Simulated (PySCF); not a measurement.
# One shape, several levels: LiBr (SMILES [Li][Br])

We compute a comparison of 6 runs (B2PLYP/aug-cc-pVTZ, B3LYP/aug-cc-pVTZ, CAM-B3LYP/aug-cc-pVTZ, r2SCAN/aug-cc-pVTZ, SCS-MP2/aug-cc-pVTZ, CCSD(T)/aug-cc-pVTZ) of LiBr. The job is set up through a Python script.

The calculation is run with PySCF 2.14.0.

2 further runs of the same task are left out: 2 set aside as unsound or not needed.

## Step 1: The structure to begin with

LiBr has 2 atoms, charge 0, and is taken as a singlet. SMILES: `[Li][Br]`. The Li1–Br2 distance was set to 3.257 Å, away from the relaxed value.

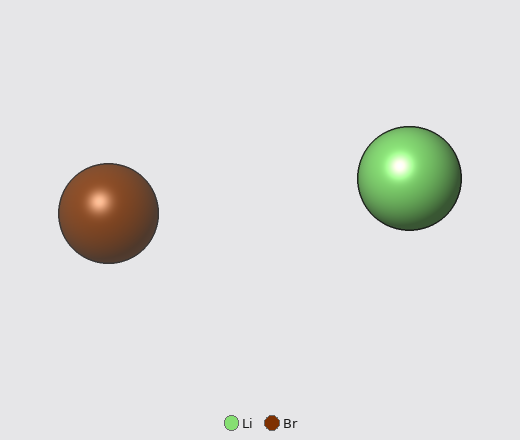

The structure, seen from a chosen angle (lithium green, bromine brown).

## Step 2: A single-point energy at B2PLYP/aug-cc-pVTZ (run 1)

calc.py reads:

```python
from pyscf import gto, dft, mp

molecule = gto.M(
    atom='''
Li    -3.468250     1.106446    -1.803196
Br     1.775776    -0.638538     0.907258
''',
    charge=0,
    verbose=4,
    unit='bohr',
    basis='aug-cc-pvtz',
    max_memory=1860,
)

mf = dft.RKS(molecule)
mf.xc = '0.53*HF + 0.47*B88, 0.73*LYP'
mf.conv_tol = 1e-10
mf.grids.level = 5
mf.kernel()
if not mf.converged:
    mf = mf.newton().run(mf.mo_coeff, mf.mo_occ)

pt = mp.MP2(mf, frozen=9).run()
e_tot = mf.e_tot + 0.27 * pt.e_corr
print('PT2 part  %.8f' % (0.27 * pt.e_corr))
print('E = %.10f Eh' % e_tot)
```

Run with:

```
OMP_NUM_THREADS=1 python calc.py
```

The program printed:

```text
PySCF version 2.14.0

[INPUT] num. atoms = 2
[INPUT] num. electrons = 38
[INPUT] charge = 0
[INPUT] spin (= nelec alpha-beta = 2S) = 0
[INPUT] symmetry False subgroup None
[INPUT] Mole.unit = bohr
[INPUT] Symbol           X                Y                Z      unit          X                Y                Z       unit  Magmom
[INPUT]  1 Li    -1.835318861773   0.585506008314  -0.954210230022 AA   -3.468250000000   1.106446000000  -1.803196000000 Bohr   0.0
[INPUT]  2 Br     0.939700190899  -0.337899757906   0.480100258025 AA    1.775776000000  -0.638538000000   0.907258000000 Bohr   0.0

nuclear repulsion = 17.0576549198769
number of shells = 27
number of NR pGTOs = 186
number of NR cGTOs = 105
basis = aug-cc-pvtz
ecp = {}

******** <class 'pyscf.dft.rks.RKS'> ********
method = RKS
initial guess = minao
damping factor = 0
level_shift factor = 0
DIIS = <class 'pyscf.scf.diis.CDIIS'>
diis_start_cycle = 1
diis_space = 8
diis_damp = 0
SCF conv_tol = 1e-10
SCF conv_tol_grad = None
SCF max_cycles = 50
direct_scf = True
direct_scf_tol = 1e-13
XC library pyscf.dft.libxc version 7.0.0
    S. Lehtola, C. Steigemann, M. J.T. Oliveira, and M. A.L. Marques.,  SoftwareX 7, 1–5 (2018)
XC functionals = 0.53*HF + 0.47*B88, 0.73*LYP
    A. D. Becke.,  Phys. Rev. A 38, 3098 (1988)
    C. Lee, W. Yang, and R. G. Parr.,  Phys. Rev. B 37, 785 (1988)
    B. Miehlich, A. Savin, H. Stoll, and H. Preuss.,  Chem. Phys. Lett. 157, 200 (1989)
radial grids:
    Treutler-Ahlrichs [JCP 102, 346 (1995); DOI:10.1063/1.469408] (M4) radial grids

becke partition: Becke, JCP 88, 2547 (1988); DOI:10.1063/1.454033
pruning grids: <function nwchem_prune>
grids dens level: 5
symmetrized grids: False
atomic radii adjust function: <function treutler_atomic_radii_adjust>
small_rho_cutoff = 0
Set gradient conv threshold to 1e-05
Initial guess from minao.
tot grids = 86312
init E= -2580.02248109274
  HOMO = -0.349986303845958  LUMO = -0.0848353562196  gap/eV = 7.21512
cycle= 1 E= -2581.2242457439  delta_E= -1.2  |g|= 0.251  |ddm|= 1.13
  HOMO = -0.166411721065787  LUMO = -0.0884243537721003  gap/eV = 2.12214
cycle= 2 E= -2581.23707083171  delta_E= -0.0128  |g|= 0.277  |ddm|= 0.615
  HOMO = -0.232946644962399  LUMO = -0.0809018530354964  gap/eV = 4.13735
cycle= 3 E= -2581.26019976619  delta_E= -0.0231  |g|= 0.0287  |ddm|= 0.23
  HOMO = -0.241574956338731  LUMO = -0.0792535994067194  gap/eV = 4.41699
cycle= 4 E= -2581.26032279537  delta_E= -0.000123  |g|= 0.00401  |ddm|= 0.0279
  HOMO = -0.24330249259211  LUMO = -0.0781785542343507  gap/eV = 4.49325
cycle= 5 E= -2581.26033197349  delta_E= -9.18e-06  |g|= 0.000718  |ddm|= 0.00751
  HOMO = -0.243426175738759  LUMO = -0.0778801688840391  gap/eV = 4.50474
cycle= 6 E= -2581.26033240014  delta_E= -4.27e-07  |g|= 0.000272  |ddm|= 0.0014
  HOMO = -0.243452500643355  LUMO = -0.077858735998066  gap/eV = 4.50604
cycle= 7 E= -2581.2603324385  delta_E= -3.84e-08  |g|= 5.69e-05  |ddm|= 0.000345
  HOMO = -0.243441170449323  LUMO = -0.0778532802100886  gap/eV = 4.50588
cycle= 8 E= -2581.26033244198  delta_E= -3.47e-09  |g|= 7.49e-06  |ddm|= 0.000133
  HOMO = -0.243441938384854  LUMO = -0.0778532321198009  gap/eV = 4.50590
cycle= 9 E= -2581.2603324421  delta_E= -1.21e-10  |g|= 1.32e-06  |ddm|= 2.97e-05
  HOMO = -0.243442449476376  LUMO = -0.0778539180344771  gap/eV = 4.50589
cycle= 10 E= -2581.2603324421  delta_E= -5.46e-12  |g|= 2.24e-07  |ddm|= 7.7e-06
  HOMO = -0.243442555362457  LUMO = -0.0778539471377373  gap/eV = 4.50590
Extra cycle  E= -2581.2603324421  delta_E= 2.73e-12  |g|= 1.29e-07  |ddm|= 6.74e-07
converged SCF energy = -2581.2603324421

******** <class 'pyscf.mp.mp2.RMP2'> ********
nocc = 10, nmo = 96
frozen orbitals 9
E(RMP2) = -2581.5664752237  E_corr = -0.306142781603918
E(SCS-RMP2) = -2581.55310275031  E_corr = -0.292770308213129
E_corr(same-spin) = -0.0860781112056602
E_corr(oppo-spin) = -0.220064670398258
PT2 part  -0.08265855
E = -2581.3429909931 Eh
```

It took 9 s on 1 thread of Arm Neoverse V2, shared host; peak memory 0.51 GiB.

## Step 3: A single-point energy at B3LYP/aug-cc-pVTZ (run 2)

geometry.xyz reads:

```xyz
2
BrLi
Li    -1.835319     0.585506    -0.954210
Br     0.939700    -0.337900     0.480100
```

input.py reads:

```python
from pyscf import gto, dft

system = gto.M(
    atom='geometry.xyz',
    verbose=4,
    max_memory=1860,
    basis='aug-cc-pvtz',
)

mf = dft.RKS(system)
mf.xc = 'b3lyp'
mf.grids.level = 5
mf.conv_tol = 1e-10
mf.kernel()
if not mf.converged:
    mf = mf.newton().run(mf.mo_coeff, mf.mo_occ)

etot = mf.e_tot
print('E(%s) = %.9f' % ('B3LYP', etot))
```

Run with:

```
OMP_NUM_THREADS=1 python input.py
```

The program printed:

```text
PySCF version 2.14.0

[INPUT] num. atoms = 2
[INPUT] num. electrons = 38
[INPUT] charge = 0
[INPUT] spin (= nelec alpha-beta = 2S) = 0
[INPUT] symmetry False subgroup None
[INPUT] Mole.unit = angstrom
[INPUT] Symbol           X                Y                Z      unit          X                Y                Z       unit  Magmom
[INPUT]  1 Li    -1.835319000000   0.585506000000  -0.954210000000 AA   -3.468250261211   1.106445984290  -1.803195565321 Bohr   0.0
[INPUT]  2 Br     0.939700000000  -0.337900000000   0.480100000000 AA    1.775775639254  -0.638538457491   0.907257512404 Bohr   0.0

nuclear repulsion = 17.0576559331494
number of shells = 27
number of NR pGTOs = 186
number of NR cGTOs = 105
basis = aug-cc-pvtz
ecp = {}

******** <class 'pyscf.dft.rks.RKS'> ********
method = RKS
initial guess = minao
damping factor = 0
level_shift factor = 0
DIIS = <class 'pyscf.scf.diis.CDIIS'>
diis_start_cycle = 1
diis_space = 8
diis_damp = 0
SCF conv_tol = 1e-10
SCF conv_tol_grad = None
SCF max_cycles = 50
direct_scf = True
direct_scf_tol = 1e-13
XC library pyscf.dft.libxc version 7.0.0
    S. Lehtola, C. Steigemann, M. J.T. Oliveira, and M. A.L. Marques.,  SoftwareX 7, 1–5 (2018)
XC functionals = b3lyp
    P. J. Stephens, F. J. Devlin, C. F. Chabalowski, and M. J. Frisch.,  J. Phys. Chem. 98, 11623 (1994)
radial grids:
    Treutler-Ahlrichs [JCP 102, 346 (1995); DOI:10.1063/1.469408] (M4) radial grids

becke partition: Becke, JCP 88, 2547 (1988); DOI:10.1063/1.454033
pruning grids: <function nwchem_prune>
grids dens level: 5
symmetrized grids: False
atomic radii adjust function: <function treutler_atomic_radii_adjust>
small_rho_cutoff = 0
Set gradient conv threshold to 1e-05
[... 1 set-up line as earlier in the session ...]
tot grids = 86312
init E= -2580.6026461547
  HOMO = -0.32041512795849  LUMO = -0.097528681380409  gap/eV = 6.06505
cycle= 1 E= -2581.74259430035  delta_E= -1.14  |g|= 0.281  |ddm|=  1.2
  HOMO = -0.113536979460274  LUMO = -0.104848684744417  gap/eV = 0.23642
cycle= 2 E= -2581.59189073906  delta_E= 0.151  |g|= 0.665  |ddm|= 1.24
  HOMO = -0.19556504647535  LUMO = -0.0998539989363216  gap/eV = 2.60443
cycle= 3 E= -2581.78541778239  delta_E= -0.194  |g|= 0.0505  |ddm|= 0.869
  HOMO = -0.198866453857377  LUMO = -0.103891359765349  gap/eV = 2.58440
cycle= 4 E= -2581.78568073441  delta_E= -0.000263  |g|= 0.0105  |ddm|= 0.0467
  HOMO = -0.199298277823198  LUMO = -0.104192792913108  gap/eV = 2.58795
cycle= 5 E= -2581.78569704811  delta_E= -1.63e-05  |g|= 0.00372  |ddm|= 0.00876
  HOMO = -0.200487822714245  LUMO = -0.10374005228775  gap/eV = 2.63264
cycle= 6 E= -2581.78570375945  delta_E= -6.71e-06  |g|= 0.000232  |ddm|= 0.00504
  HOMO = -0.200556616334024  LUMO = -0.103694470789073  gap/eV = 2.63575
cycle= 7 E= -2581.7857037794  delta_E= -1.99e-08  |g|= 3.14e-05  |ddm|= 0.000288
  HOMO = -0.20056181664952  LUMO = -0.103686114540583  gap/eV = 2.63612
cycle= 8 E= -2581.78570377975  delta_E= -3.53e-10  |g|= 1.13e-05  |ddm|= 4.42e-05
  HOMO = -0.200560914271023  LUMO = -0.103681599983601  gap/eV = 2.63622
cycle= 9 E= -2581.78570377982  delta_E= -7.37e-11  |g|= 2.26e-06  |ddm|= 1.64e-05
  HOMO = -0.200559677586967  LUMO = -0.103681072790756  gap/eV = 2.63620
Extra cycle  E= -2581.78570377982  delta_E= 4.55e-12  |g|= 3.34e-06  |ddm|= 4.97e-06
converged SCF energy = -2581.78570377982
E(B3LYP) = -2581.785703780
```

It took 8.1 s on 1 thread of Arm Neoverse V2, shared host; peak memory 0.51 GiB.

Runs 3 to 5 aren't shown in full; the table further down has their settings and results.

## Step 4: A single-point energy at CCSD(T)/aug-cc-pVTZ (run 6)

start.xyz reads:

```xyz
2

Li    -1.835319     0.585506    -0.954210
Br     0.939700    -0.337900     0.480100
```

input.py reads:

```python
from pyscf import gto, scf, cc

mol = gto.M(
    atom='start.xyz',
    verbose=3,
    max_memory=1860,
    spin=0,
    basis='aug-cc-pvtz',
)

mf = scf.RHF(mol)
mf.conv_tol = 1e-10
mf.kernel()
if not mf.converged:
    mf = mf.newton().run(mf.mo_coeff, mf.mo_occ)

mycc = cc.CCSD(mf, frozen=9)
mycc.kernel()
e_t = mycc.ccsd_t()
etot = mycc.e_tot + e_t
print('E = %.10f Eh' % etot)
```

Run with:

```
OMP_NUM_THREADS=1 python input.py
```

The program printed:

```text
converged SCF energy = -2579.94712350264
E(CCSD) = -2580.212895215178  E_corr = -0.2657717125341482
CCSD(T) correction = -0.0101914274977735
E = -2580.2230866427 Eh
```

It took 46 s on 1 thread of Arm Neoverse V2, shared host; peak memory 0.7 GiB.

## Step 5: All runs side by side

| run | level | frozen core orbitals | integration grid | energy (Eh) | dipole moment (D) of the reference | HOMO energy (eV) | LUMO energy (eV) | wall time |
| --- | --- | --- | --- | --- | --- | --- | --- | --- |
| 1 | B2PLYP/aug-cc-pVTZ | 9 | 5 | -2581.342991 | 12.25 | -6.62 | -2.12 | 9 s |
| 2 | B3LYP/aug-cc-pVTZ | – | 5 | -2581.785704 | 11.81 | -5.46 | -2.82 | 8.1 s |
| 3 | CAM-B3LYP/aug-cc-pVTZ | – | 5 | -2581.860984 | 12.12 | -6.95 | -2.11 | 22 s |
| 4 | r2SCAN/aug-cc-pVTZ | – | 5 | -2581.728923 | 12.07 | -4.70 | -2.01 | 15 s |
| 5 | SCS-MP2/aug-cc-pVTZ | 9 | – | -2580.191369 | 12.70 | -8.33 | -1.29 | 3.3 s |
| 6 | CCSD(T)/aug-cc-pVTZ | 9 | – | -2580.223087 | 12.70 | -8.33 | -1.29 | 46 s |

## Step 6: What came out

```
                                          quantity           value
                               run 6: total energy  -2580.22309 Eh
       run 6: dipole moment (Hartree–Fock density)         12.70 D
        run 6: HOMO energy (Hartree–Fock orbitals)        -8.33 eV
        run 6: LUMO energy (Hartree–Fock orbitals)        -1.29 eV
      run 6: HOMO–LUMO gap (Hartree–Fock orbitals)         7.04 eV
run 6: correlation energy (9 core orbitals frozen)      -276.0 mEh
                             run 6: (T) correction      -10.19 mEh
                              run 6: T1 diagnostic           0.007
```

In words: Over runs 1, 2, 3, 4 the dipole moment (its size) runs from 11.81 D (B3LYP/aug-cc-pVTZ) to 12.25 D (B2PLYP/aug-cc-pVTZ). A double hybrid's value is that of its SCF part. Over runs 1, 2, 3, 4 the HOMO–LUMO gap runs from 2.64 eV (B3LYP/aug-cc-pVTZ) to 4.84 eV (CAM-B3LYP/aug-cc-pVTZ). Totals of different functionals can't be ranked against each other. All runs together took 1.7 min, the longest 46 s.
